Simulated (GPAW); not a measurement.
# XANES of BaTiO₃ at the Ti K edge

BaTiO₃ (space group Pm3̄m, No. 221), with a = 4.006 Å. Nearest to the absorbing atom are six O at 2.00 Å. GPAW gave the spectrum, with LDA and dipole transitions into the empty bands. One of the 10 atoms of the repeated cell carries a full core hole. The lines are broadened by a Gaussian of 0.94 eV full width that widens to 3.5 eV at 25 eV.

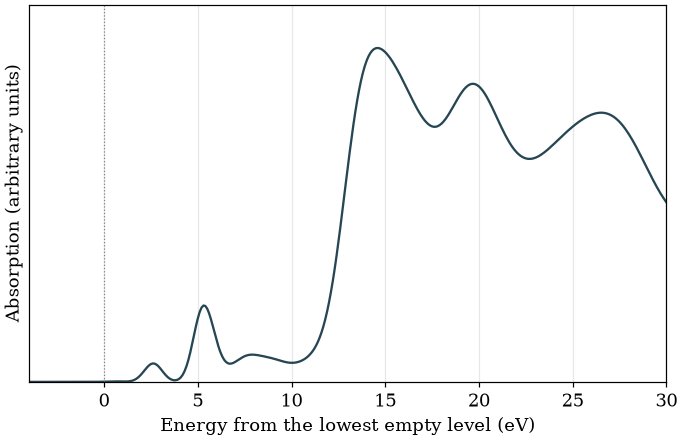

The dipole rule lets the 1s electron go into empty p states of the Ti atom alone. The curve peaks 14.6 eV above the lowest empty level; further maxima stand at 5.3 eV, 7.9 eV, 19.7 eV and 26.5 eV (23 %, 8 %, 89 % and 81 % of its height). The weak maximum at 2.6 eV lies ahead of the main rise: p character mixed into the empty Ti 3d bands. Half of the greatest height is reached at 12.7 eV. Quadrupole transitions into the 3d states, which add to the pre-edge, are left out. The cell is small for a core hole: its images are 5.7 Å away. BaTiO₃ takes this structure only under other conditions, such as another temperature or pressure, or with additions.

Values given without a source come from calculations.

Run times and hardware (GPAW, LDA, BaTiO3, cutoff 500 eV), all on 4 MPI ranks of Arm Neoverse V2, shared host:

| run | atoms | k-mesh | spectrum's k-mesh | empty bands | core hole | wall time |
| --- | --- | --- | --- | --- | --- | --- |
| SCF | 5 | 6×6×6 | – | – | – | 7 s |
| core-level spectrum | 10 | 5×5×5 | 6×6×6 | 90 | FCH | 54 s |
